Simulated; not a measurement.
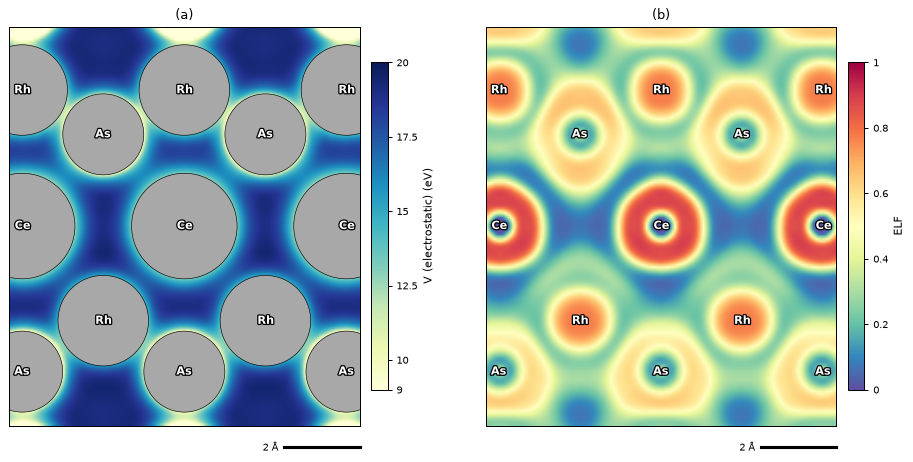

*CeAs₂Rh₂. (a) electrostatic potential (local pseudopotential plus Hartree) felt by an electron; (b) ELF on the (010) plane of the conventional cell. Grey discs cover the atomic cores in the potential map.*

Space group P4/nmm; a structure from a database of computed crystals, not necessarily the ambient phase; the SCF solution may not be the lowest one; no Hubbard U on the f states and no spin–orbit coupling; the program warned that a starting moment wasn't kept; spin-polarised.

All numbers below come from an electronic-structure code, Kohn-Sham DFT of a periodic cell, PBE, built-in PAW.

In a PAW calculation such maps are meaningful between the atoms, not at the nuclei.

**What does the map show?**

Atoms in the plane: Ce, Rh and As. Ce–As (3.25 Å): the ELF is about 0.10 at the midpoint. Ce–Rh (3.31 Å): the ELF is about 0.20 at the midpoint (no localised pair shows between them). As–Rh (2.54 Å): the ELF is about 0.35 at the midpoint. Ce–Rh (3.61 Å): the ELF is about 0.20 at the midpoint (no shared electron pair shows on this line). The features right at Ce and Rh lie inside the PAW spheres, where the map follows smoothed inner orbitals and isn't to be read closely. Outside the cores the potential energy rises away from the atoms and is highest about 1.8 Å from the nearest atoms; its zero is arbitrary.

Run time: the PBE cell relaxation behind this (10 atoms in its input) needed 89 s on 4 threads of Arm Neoverse V1, with a peak memory of 0.94 GiB. Command: `dft run input.yaml --threads 4 --pin off --max-ram 11264MiB --backend cpu --events-out ev --progress --plain --runs-dir out`. The host was shared with other jobs. The program was a development build.
